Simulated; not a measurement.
# LiF: thermopower of holes and electrons

Griceite (LiF) in the cubic space group Fm3̄m, a = 4.028 Å. The bands were computed in the unnamed code with PBE on 24 × 24 × 24 k-points. The curves assume rigid bands and one relaxation time τ for all carriers. The run uses the measured cell.

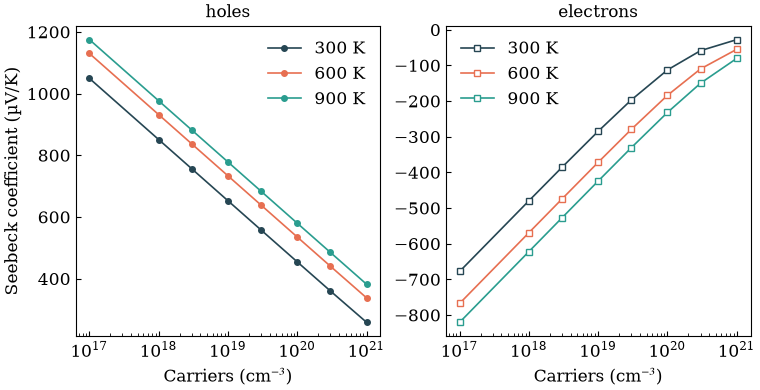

With 10²⁰ carriers per cm³ at 300 K, holes give 454 µV/K and electrons −113 µV/K. The density-of-states masses at 300 K, all valleys counted, are 20 m_e for holes and 0.89 m_e for electrons; the heavier side has the larger |S|. Between 10¹⁸ and 10¹⁹ cm⁻³ |S| of electrons falls by 195 µV/K, close to (k_B/e) ln 10 = 198 µV/K, the step per tenfold doping when carriers are few enough for Boltzmann statistics. From 10²⁰ to 10²¹ cm⁻³ |S| of electrons falls by only 85 µV/K; at the heavier doping the Fermi level lies 0.39 eV inside the band. Heating from 300 to 900 K raises |S| at every doping shown. A crystal with so wide a gap can hardly be doped like this; the curves show what its bands alone would give.

Wall times in the study that this comes from, which may hold more runs than are used here (unnamed code, PBE, LiF, 2 atoms, k-mesh 10×10×10, cutoff 420 eV), all on 4 threads of Arm Neoverse V2, shared host:

| run | dense mesh | runs | wall time |
| --- | --- | --- | --- |
| SCF | – | 1 | 0.32 s |
| SCF, dense-mesh levels and bands, from a saved state | 24×24×24 | 1 | 0.88 s |
| SCF and states at listed k-points, from a saved state | – | 3 | 0.31 to 0.42 s each |
